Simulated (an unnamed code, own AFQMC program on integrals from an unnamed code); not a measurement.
# NO (doublet): quantum Monte Carlo beside coupled cluster at distance N1–O2 = 1.595 Å, cc-pVDZ

Aim: compute NO (doublet) with auxiliary-field quantum Monte Carlo on the same integrals as coupled cluster, and set the energies side by side.

The runs use the unnamed code, Gaussian basis, and an in-house AFQMC program on its integrals; all values are calculated; cc-pVDZ, frozen cores.

The runs, in order: PBE (unrestricted); r2SCAN (unrestricted); PBE0 (unrestricted); B3LYP (unrestricted); wB97M-V (unrestricted); B2PLYP (unrestricted); CCSD(T) on UHF; CCSDT(Q) on UHF; Phaseless AFQMC, CISD trial on UHF; Phaseless AFQMC, single-determinant trial on UHF; CCSD(T) on ROHF; CCSDT(Q) on ROHF; Phaseless AFQMC, CISD trial on ROHF; Phaseless AFQMC, single-determinant trial on ROHF.

7 further runs of the same task are left out: 1 for a known fault of the program, 6 that didn't finish.

### 1 What is computed

The geometry derives from a PBE0/def2-TZVP stationary point (not a proven minimum). One bond is set to the value named and the two fragments are kept rigid.

2 atoms, charge 0, spin multiplicity 2.

Atoms are counted from 1 here; the program's logs count them from 0.

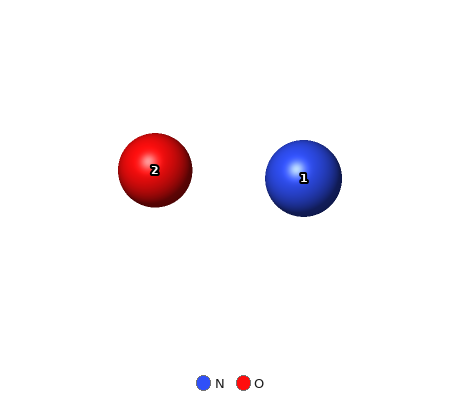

The structure; nitrogen blue, oxygen red; atoms are numbered from 1 in the order of the file.

### 2 PBE (unrestricted)

in.yaml

```yaml
crystal:
  periodic: [false, false, false]
  atoms:
    - {symbol: N, position_ang: [0.000000, 0.000000, 0.000000]}
    - {symbol: O, position_ang: [0.000000, 0.000000, 1.595000]}
basis:
  gaussian: {orbitals: cc-pVDZ}
magnetization: {spin_polarized: true, initial_magnetization: 1}
hamiltonian: {xc: {name: PBE}}
output: {orbitals: {seedname: orbitals}}
```

On the command line:

```sh
$ dft run in.yaml --threads 1 --pin off --events-out ev --progress --plain --max-ram 1382MiB
```

Output:

```text
Functional definition: PBE
  name "PBE"
  cite "Perdew, Burke & Ernzerhof, Phys. Rev. Lett. 77, 3865 (1996) doi:10.1103/PhysRevLett.77.3865"
  parent pbe
  parameter kappa = 0.804
  parameter beta = 0.06672455060314922
  exchange = pbe_x(kappa = kappa, mu = beta*pi^2/3)
  correlation = pbe_c(beta = beta)
333 factors; their error is unknown
mean field evaluation 1: about -3525.2388 eV, gradient 2.5e1 eV
mean field evaluation 2: about -3441.6481 eV, gradient 1.2e2 eV
mean field evaluation 4: about -3527.5223 eV, gradient 4.6e0 eV
mean field evaluation 8: about -3527.6085 eV, gradient 3.4e-1 eV
mean field evaluation 16: about -3527.6291 eV, gradient 3.6e-3 eV
mean field evaluation 32: about -3527.5053 eV, gradient 5.5e-1 eV
mean field -3527.62912402 eV, -129.6379791949 hartree, gradient 3.2e-5 eV, S^2 0.979275; 3 other end points of the search recorded, 0 dependent functions left out
reference -3527.62913236 eV, -129.6379795014 hartree; 8, 7 occupied and 20, 21 virtual orbitals, 333 factors
Total energy: -3527.62913236 eV, -129.6379795014 hartree
```

It took 0.72 s on 1 thread of Arm Neoverse V1, shared host.

From the report: ⟨S²⟩ of the determinant 0.979 (pure doublet: 0.75).

### 3 r2SCAN (unrestricted)

Changes to in.yaml since step 2:

```diff
@@ -8,3 +8,2 @@
 magnetization: {spin_polarized: true, initial_magnetization: 1}
-hamiltonian: {xc: {name: PBE}}
-output: {orbitals: {seedname: orbitals}}
+hamiltonian: {xc: {name: r2SCAN}}
```

The command is unchanged.

Output (excerpt; [...] marks lines left out):

```text
Functional definition: r2SCAN
  name "r2SCAN"
  cite "Furness, Kaplan, Ning, Perdew & Sun, J. Phys. Chem. Lett. 11, 8208 (2020) doi:10.1021/acs.jpclett.0c02405"
  cite "Furness, Kaplan, Ning, Perdew & Sun, J. Phys. Chem. Lett. 11, 9248 (2020) doi:10.1021/acs.jpclett.0c03077"
  parent r2scan
[...]
333 factors; their error is unknown
[...]
mean field -3529.41323762 eV, -129.7035441602 hartree, gradient 2.7e-5 eV, S^2 1.365497; 5 other end points of the search recorded, 0 dependent functions left out
reference -3529.41323993 eV, -129.7035442453 hartree; 8, 7 occupied and 20, 21 virtual orbitals, 333 factors
Total energy: -3529.41323993 eV, -129.7035442453 hartree
```

Run time: 3.5 s. Hardware: 1 thread of Arm Neoverse V1, shared host.

From the report: ⟨S²⟩ of the determinant 1.365 (pure doublet: 0.75). The determinant is far from a pure spin state, so its energy mixes those of several spin states (harmless only where they are near-degenerate, as at dissociation).

### 4 PBE0 (unrestricted)

Changes to in.yaml since step 3:

```diff
@@ -8,2 +8,3 @@
 magnetization: {spin_polarized: true, initial_magnetization: 1}
-hamiltonian: {xc: {name: r2SCAN}}
+hamiltonian: {xc: {name: PBE0}}
+output: {orbitals: {seedname: orbitals}}
```

The command is unchanged.

Output (excerpt; [...] marks lines left out):

```text
Functional definition: PBE0
  name "PBE0"
  cite "Adamo & Barone, J. Chem. Phys. 110, 6158 (1999) doi:10.1063/1.478522"
  cite "Perdew, Burke & Ernzerhof, Phys. Rev. Lett. 77, 3865 (1996) doi:10.1103/PhysRevLett.77.3865"
  parent pbe
[...]
269 factors; integrals over basis functions are off by at most 1.7e-3 eV
[...]
mean field -3527.08332570 eV, -129.6179214766 hartree, gradient 1.4e-5 eV, S^2 1.442302; 3 other end points of the search recorded, 0 dependent functions left out
reference -3527.08333206 eV, -129.6179217104 hartree; 8, 7 occupied and 20, 21 virtual orbitals, 269 factors
Total energy: -3527.08333206 eV, -129.6179217104 hartree
```

Wall time 1.1 s (1 thread of Arm Neoverse V1, shared host).

From the report: ⟨S²⟩ of the determinant 1.442 (pure doublet: 0.75). The determinant is far from a pure spin state, so its energy mixes those of several spin states (harmless only where they are near-degenerate, as at dissociation).

### 5 B3LYP (unrestricted)

Changes to in.yaml since step 4:

```diff
@@ -8,3 +8,2 @@
 magnetization: {spin_polarized: true, initial_magnetization: 1}
-hamiltonian: {xc: {name: PBE0}}
-output: {orbitals: {seedname: orbitals}}
+hamiltonian: {xc: {name: B3LYP}}
```

The command is unchanged.

Output (excerpt; [...] marks lines left out):

```text
Functional definition: B3LYP
  name "B3LYP"
  cite "Stephens, Devlin, Chabalowski & Frisch, J. Phys. Chem. 98, 11623 (1994) doi:10.1021/j100096a001"
  cite "Becke, Phys. Rev. A 38, 3098 (1988) doi:10.1103/PhysRevA.38.3098"
  cite "Lee, Yang & Parr, Phys. Rev. B 37, 785 (1988) doi:10.1103/PhysRevB.37.785"
  cite "Vosko, Wilk & Nusair, Can. J. Phys. 58, 1200 (1980) doi:10.1139/p80-159"
[...]
269 factors; integrals over basis functions are off by at most 1.7e-3 eV
[...]
mean field -3530.98837853 eV, -129.7614295210 hartree, gradient 2.3e-5 eV, S^2 1.354319; 3 other end points of the search recorded, 0 dependent functions left out
reference -3530.98846389 eV, -129.7614326582 hartree; 8, 7 occupied and 20, 21 virtual orbitals, 269 factors
Total energy: -3530.98846389 eV, -129.7614326582 hartree
```

Wall time 1.1 s (1 thread of Arm Neoverse V1, shared host).

From the report: ⟨S²⟩ of the determinant 1.354 (pure doublet: 0.75). The determinant is far from a pure spin state, so its energy mixes those of several spin states (harmless only where they are near-degenerate, as at dissociation).

### 6 wB97M-V (unrestricted)

Changes to in.yaml since step 5:

```diff
@@ -8,2 +8,3 @@
 magnetization: {spin_polarized: true, initial_magnetization: 1}
-hamiltonian: {xc: {name: B3LYP}}
+hamiltonian: {xc: {name: wB97M-V}}
+output: {orbitals: {seedname: orbitals}}
```

Launched as before.

Output (excerpt; [...] marks lines left out):

```text
Functional definition: wB97M-V
  name "wB97M-V"
  cite "Mardirossian & Head-Gordon, J. Chem. Phys. 144, 214110 (2016) doi:10.1063/1.4952647"
  cite "Becke, J. Chem. Phys. 107, 8554 (1997) doi:10.1063/1.475007"
  cite "Vydrov & Van Voorhis, J. Chem. Phys. 133, 244103 (2010) doi:10.1063/1.3521275"
  # Of w^i u^j: cxij and so on, Table III.
[...]
  gx(w, u) = 1 - cx + cx01*u + cx10*w
  gss(w, u) = css00 + css04*u^4 + css10*w + css20*w^2 + css43*w^4*u^3
  gos(w, u) = cos00 + cos10*w + (cos20 + cos21*u)*w^2 + (cos60 + cos61*u)*w^6
[...]
      + integral(e_c_pw_mod_opposite_spin*gos(b97_w_opposite, b97_u_opposite)) + vv10(b, c)
269 factors; integrals over basis functions are off by at most 1.7e-3 eV
55 factors; integrals over basis functions are off by at most 4.2e-5 eV
[...]
mean field -3529.86465910 eV, -129.7201335936 hartree, gradient 1.5e-5 eV, S^2 1.416457; 1 other end points of the search recorded, 0 dependent functions left out
reference -3529.86466999 eV, -129.7201339939 hartree; 8, 7 occupied and 20, 21 virtual orbitals, 269 factors
Total energy: -3529.86466999 eV, -129.7201339939 hartree
```

Wall time 2.8 s (1 thread of Arm Neoverse V1, shared host).

From the report: ⟨S²⟩ of the determinant 1.416 (pure doublet: 0.75). The determinant is far from a pure spin state, so its energy mixes those of several spin states (harmless only where they are near-degenerate, as at dissociation).

### 7 B2PLYP (unrestricted)

Changes to in.yaml since step 6:

```diff
@@ -8,3 +8,3 @@
 magnetization: {spin_polarized: true, initial_magnetization: 1}
-hamiltonian: {xc: {name: wB97M-V}}
-output: {orbitals: {seedname: orbitals}}
+hamiltonian: {xc: {name: B2PLYP}}
+correlation: {electrons: outside_noble_gas}
```

The command is unchanged.

Output (excerpt; [...] marks lines left out):

```text
Functional definition: B2PLYP
  name "B2PLYP"
  cite "Grimme, J. Chem. Phys. 124, 034108 (2006) doi:10.1063/1.2148954"
  cite "Becke, Phys. Rev. A 38, 3098 (1988) doi:10.1103/PhysRevA.38.3098"
  cite "Lee, Yang & Parr, Phys. Rev. B 37, 785 (1988) doi:10.1103/PhysRevB.37.785"
[...]
269 factors; integrals over basis functions are off by at most 1.7e-3 eV
[...]
mean field -3525.46476114 eV, -129.5584403261 hartree, gradient 2.1e-6 eV, S^2 1.644044; 4 other end points of the search recorded, 0 dependent functions left out
2 core orbitals not correlated: weight in the atoms' cores, before any rotation towards them, 1.000 or more for the frozen orbitals, at most 0.000 for the correlated occupied ones
reference -3525.46481571 eV, -129.5584423313 hartree; 6, 5 occupied and 20, 21 virtual orbitals, 269 factors
second order -8.96377058 eV of doubles, -0.00000000 eV of singles
Total energy: -3527.88503376 eV, -129.6473837044 hartree
```

Run time: 1.4 s. Hardware: 1 thread of Arm Neoverse V1, shared host.

From the report: ⟨S²⟩ of the determinant 1.644 (pure doublet: 0.75). The determinant is far from a pure spin state, so its energy mixes those of several spin states (harmless only where they are near-degenerate, as at dissociation).

### 8 CCSD(T) on UHF

Changes to in.yaml since step 7:

```diff
@@ -8,3 +8,2 @@
 magnetization: {spin_polarized: true, initial_magnetization: 1}
-hamiltonian: {xc: {name: B2PLYP}}
-correlation: {electrons: outside_noble_gas}
+correlation: {method: ccsd_t, electrons: outside_noble_gas, hamiltonian_folder: ham}
```

Launched as before.

Output (excerpt; [...] marks lines left out):

```text
Functional definition: HF
  name "HF"
  cite "Fock, Z. Phys. 61, 126 (1930) doi:10.1007/BF01340294"
  parent pbe
[...]
269 factors; integrals over basis functions are off by at most 1.7e-3 eV
[...]
mean field -3514.93645540 eV, -129.1715322263 hartree, gradient 3.0e-6 eV, S^2 1.960222; 12 other end points of the search recorded, 0 dependent functions left out
determinant -3514.93645540 eV, -129.1715322263 hartree, with singles and doubles -3522.51466499 eV, -129.4500262923 hartree
determinant -3513.87430567 eV, -129.1324989438 hartree, with singles and doubles -3522.05447448 eV, -129.4331146028 hartree
determinant -3513.20868172 eV, -129.1080377148 hartree, with singles and doubles -3520.78440944 eV, -129.3864405735 hartree
determinant -3512.14364737 eV, -129.0688984242 hartree, with singles and doubles -3521.64116128 eV, -129.4179256230 hartree
determinant -3514.93645540 eV, -129.1715322263 hartree, with singles and doubles -3522.65242437 eV, -129.4550888562 hartree
determinant -3513.87430567 eV, -129.1324989438 hartree, with singles and doubles -3522.35217665 eV, -129.4440549559 hartree
determinant -3511.59411788 eV, -129.0487035882 hartree, with singles and doubles -3522.31435831 eV, -129.4426651574 hartree
2 core orbitals not correlated: weight in the atoms' cores, before any rotation towards them, 1.000 or more for the frozen orbitals, at most 0.000 for the correlated occupied ones
reference -3514.93645540 eV, -129.1715322263 hartree; 6, 5 occupied and 20, 21 virtual orbitals, 269 factors
second order -6.15643797 eV of doubles, -0.00000000 eV of singles
cycle   1  -7.71596827 eV  change    7.1e-7 eV  update   4.7e-6
perturbative correction -0.35500210 eV, -0.0130460865 hartree
WARN: the results are in doubt because among natural orbitals full CI differs from the method by -0.092 eV
Total energy: -3523.00742577 eV, -129.4681349167 hartree
In doubt: among natural orbitals full CI differs from the method by -0.092 eV
```

Wall time 2.6 s (1 thread of Arm Neoverse V1, shared host).

From the report: ⟨S²⟩ of the determinant 1.960 (pure doublet: 0.75); correlation -8.0710 eV; T1 0.081; largest double amplitude 0.18. The determinant is far from a pure spin state, so its energy mixes those of several spin states (harmless only where they are near-degenerate, as at dissociation). Mind the lines of doubt at the end of the log.

This run also writes the integrals to the folder ham.

### 9 CCSDT(Q) on UHF

Changes to in.yaml since step 8:

```diff
@@ -8,2 +8,2 @@
 magnetization: {spin_polarized: true, initial_magnetization: 1}
-correlation: {method: ccsd_t, electrons: outside_noble_gas, hamiltonian_folder: ham}
+correlation: {method: ccsdt_q, electrons: outside_noble_gas}
```

Same command.

Output (excerpt; [...] marks lines left out):

```text
Functional definition: HF
  name "HF"
  cite "Fock, Z. Phys. 61, 126 (1930) doi:10.1007/BF01340294"
  parent pbe
[...]
458 factors; integrals over basis functions are off by at most 8.9e-8 eV
[...]
mean field -3514.93646953 eV, -129.1715327456 hartree, gradient 3.0e-6 eV, S^2 1.960224; 12 other end points of the search recorded, 0 dependent functions left out
determinant -3514.93646953 eV, -129.1715327456 hartree, with singles and doubles -3522.51468031 eV, -129.4500268551 hartree
determinant -3513.87432265 eV, -129.1324995678 hartree, with singles and doubles -3522.05449106 eV, -129.4331152121 hartree
determinant -3513.20869898 eV, -129.1080383491 hartree, with singles and doubles -3520.78442880 eV, -129.3864412849 hartree
determinant -3512.14366469 eV, -129.0688990607 hartree, with singles and doubles -3521.64117604 eV, -129.4179261652 hartree
determinant -3514.93646953 eV, -129.1715327456 hartree, with singles and doubles -3522.65243924 eV, -129.4550894026 hartree
determinant -3513.87432265 eV, -129.1324995678 hartree, with singles and doubles -3522.35219313 eV, -129.4440555615 hartree
determinant -3511.59413540 eV, -129.0487042321 hartree, with singles and doubles -3522.31437364 eV, -129.4426657208 hartree
2 core orbitals not correlated: weight in the atoms' cores, before any rotation towards them, 1.000 or more for the frozen orbitals, at most 0.000 for the correlated occupied ones
reference -3514.93646953 eV, -129.1715327456 hartree; 6, 5 occupied and 20, 21 virtual orbitals, 458 factors
second order -6.15644492 eV of doubles, -0.00000000 eV of singles
cycle   1  -6.72971372 eV  change   -5.7e-1 eV  update   9.8e-2
[...]
cycle  42  -8.28216257 eV  change    2.0e-7 eV  update   1.1e-7
perturbative correction -0.11794780 eV, -0.0043345017 hartree
Total energy: -3523.33657990 eV, -129.4802311079 hartree
```

Wall time 12 s (1 thread of Arm Neoverse V1, shared host).

From the report: ⟨S²⟩ of the determinant 1.960 (pure doublet: 0.75); correlation -8.4001 eV; T1 0.110; largest double amplitude 0.37. The determinant is far from a pure spin state, so its energy mixes those of several spin states (harmless only where they are near-degenerate, as at dissociation).

### 10 Phaseless AFQMC, CISD trial on UHF

It reads the integrals that the CCSD(T) run on this determinant wrote.

On the command line:

```sh
$ afqmc ham --method phaseless --trial cisd --walkers 60 --populations 1 --least-time 40 --time-step 0.005 --steps-per-block 50 --equilibration-blocks 40 --max-blocks 300 --target-error 0.0008 --factor-cut 1e-05 --start spin_pure --seed 273 --release-times 0.24,0.51,0.99,1.62,2.4 --release-step 0.03 --release-every 4 --taylor-order 6
```

Output:

```text
orbitals 26  electrons 6 5  factors 176 of 269
reference energy -129.17153223 Eh
CCSD correlation -0.28355685 Eh in 20 cycles, weight of the determinant in the CISD state 0.7315
energy of the start -129.378703 Eh
 block  time / (1/Eh)  mean weight  energy / Eh
     1     0.250  1.0021  -129.426042
     2     0.500  1.0020  -129.453679
     3     0.750  1.0004  -129.467087
     4     1.000  0.9998  -129.467870
     5     1.250  0.9976  -129.452134
     6     1.500  0.9980  -129.467446
     7     1.750  0.9999  -129.479545
     8     2.000  1.0034  -129.466086
     9     2.250  0.9975  -129.467677
    10     2.500  1.0012  -129.477649
    17     4.250  1.0028  -129.476973
    25     6.250  1.0021  -129.484853
    33     8.250  0.9991  -129.481848
    41    10.250  0.9979  -129.484086
    49    12.250  0.9973  -129.468271
    57    14.250  0.9973  -129.453073
    65    16.250  1.0005  -129.471459
    73    18.250  1.0014  -129.489866
    81    20.250  0.9992  -129.466794
    89    22.250  1.0023  -129.474175
    97    24.250  1.0021  -129.490590
   105    26.250  0.9976  -129.483503
   113    28.250  1.0047  -129.460675
   121    30.250  1.0008  -129.469681
   129    32.250  0.9998  -129.476336
   137    34.250  0.9990  -129.480524
   145    36.250  0.9969  -129.446713
   153    38.250  1.0006  -129.448718
   161    40.250  1.0017  -129.477249
   169    42.250  0.9945  -129.512009
   177    44.250  1.0019  -129.469435
   185    46.250  1.0019  -129.485961
   193    48.250  0.9969  -129.488078
   201    50.250  0.9988  -129.502671
   209    52.250  1.0013  -129.497613
   217    54.250  1.0006  -129.476251
   225    56.250  1.0019  -129.497667
   233    58.250  0.9993  -129.489984
   241    60.250  1.0000  -129.525405
   249    62.250  0.9980  -129.511050
   257    64.250  0.9973  -129.486839
   265    66.250  1.0007  -129.463064
   273    68.250  1.0034  -129.521139
   281    70.250  0.9995  -129.522870
   289    72.250  1.0011  -129.498040
   297    74.250  1.0032  -129.488982
   305    76.250  0.9995  -129.476613
   313    78.250  1.0011  -129.482276
   321    80.250  0.9979  -129.464229
   329    82.250  0.9981  -129.492227
   337    84.250  0.9986  -129.494632
blocks merged  error / Eh  count
     1  0.000879  300
     2  0.001016  150
     4  0.001198  75
     8  0.001378  37
    16  0.001594  18
    32  0.001954  9
released: time / (1/Eh)  energy / Eh  error  mean overlap
  0.24  -129.481538  0.001884  1.0010
  0.51  -129.481243  0.002102  1.0101
  0.99  -129.480911  0.002135  1.0094
  1.62  -129.484337  0.002207  0.9998
  2.40  -129.476344  0.003559  1.0196
energy -129.480783 +/- 0.001594 Eh
```

Energy -3523.3516 ± 0.0434 eV. The run doesn't count as converged. Caveats: constraint bias not in the error; halves of the run differ; error above the target; large difference. The error still grows with block length (0.0375 to 0.0532 eV), so the bar may be too small.

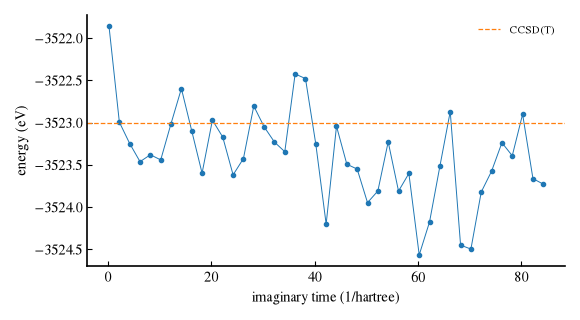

Block energies along the walk.

### 11 Phaseless AFQMC, single-determinant trial on UHF

It reads the integrals that the CCSD(T) run on this determinant wrote.

On the command line:

```sh
$ afqmc ham --method phaseless --trial hf --walkers 120 --populations 1 --least-time 40 --time-step 0.005 --steps-per-block 20 --equilibration-blocks 160 --max-blocks 600 --target-error 0.0024000000000000002 --factor-cut 1e-05 --start spin_pure --seed 2655 --taylor-order 6
```

Output:

```text
orbitals 26  electrons 6 5  factors 176 of 269
reference energy -129.17153223 Eh
CCSD correlation -0.28355685 Eh in 20 cycles, weight of the determinant in the CISD state 0.7315
energy of the start -129.195432 Eh
 block  time / (1/Eh)  mean weight  energy / Eh
     1     0.100  1.0008  -129.284931
     2     0.200  1.0006  -129.354565
     3     0.300  1.0021  -129.387114
     4     0.400  1.0007  -129.418302
     5     0.500  1.0018  -129.435916
     6     0.600  1.0023  -129.439388
     7     0.700  1.0001  -129.438063
     8     0.800  1.0005  -129.453212
     9     0.900  1.0012  -129.441059
    10     1.000  1.0022  -129.465762
    20     2.000  0.9986  -129.481622
    39     3.900  0.9962  -129.453615
    58     5.800  1.0002  -129.450075
    77     7.700  0.9985  -129.472791
    96     9.600  1.0004  -129.460926
   115    11.500  0.9982  -129.519487
   134    13.400  0.9986  -129.495633
   153    15.300  1.0013  -129.509322
   172    17.200  0.9996  -129.464647
   191    19.100  1.0002  -129.467195
   210    21.000  0.9995  -129.480910
   229    22.900  1.0033  -129.495718
   248    24.800  1.0004  -129.522390
   267    26.700  1.0011  -129.509878
   286    28.600  0.9995  -129.490191
   305    30.500  0.9979  -129.501916
   324    32.400  0.9987  -129.487299
   343    34.300  1.0005  -129.456387
   362    36.200  0.9994  -129.488614
   381    38.100  0.9991  -129.499812
   400    40.000  1.0017  -129.473289
   419    41.900  0.9979  -129.510080
   438    43.800  0.9997  -129.470899
   457    45.700  1.0006  -129.572615
   476    47.600  1.0003  -129.504619
   495    49.500  0.9977  -129.461664
   514    51.400  1.0017  -129.450494
   533    53.300  0.9995  -129.432406
   552    55.200  1.0006  -129.462980
   571    57.100  0.9978  -129.427461
   590    59.000  1.0027  -129.506348
   609    60.900  1.0013  -129.484980
   628    62.800  0.9983  -129.460037
   647    64.700  1.0003  -129.502575
   666    66.600  0.9990  -129.496339
   685    68.500  1.0017  -129.495880
   704    70.400  0.9987  -129.499100
   723    72.300  1.0002  -129.495839
   742    74.200  0.9987  -129.482694
blocks merged  error / Eh  count
     1  0.001165  600
     2  0.001509  300
     4  0.001924  150
     8  0.002254  75
    16  0.002655  37
    32  0.003253  18
    64  0.003977  9
energy -129.485380 +/- 0.003253 Eh
```

Energy -3523.4767 ± 0.0885 eV. Caveats: constraint bias not in the error; large difference. The error still grows with block length (0.0722 to 0.1082 eV), so the bar may be too small.

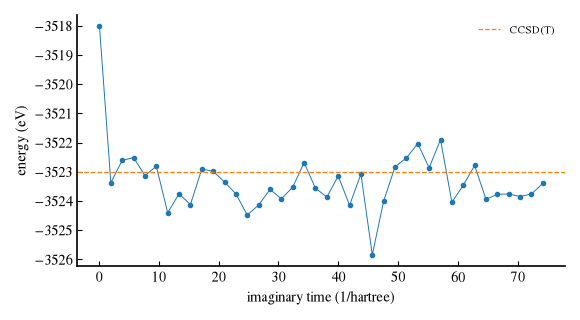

Block energies along the walk.

(Continued in part 2 of 2.)
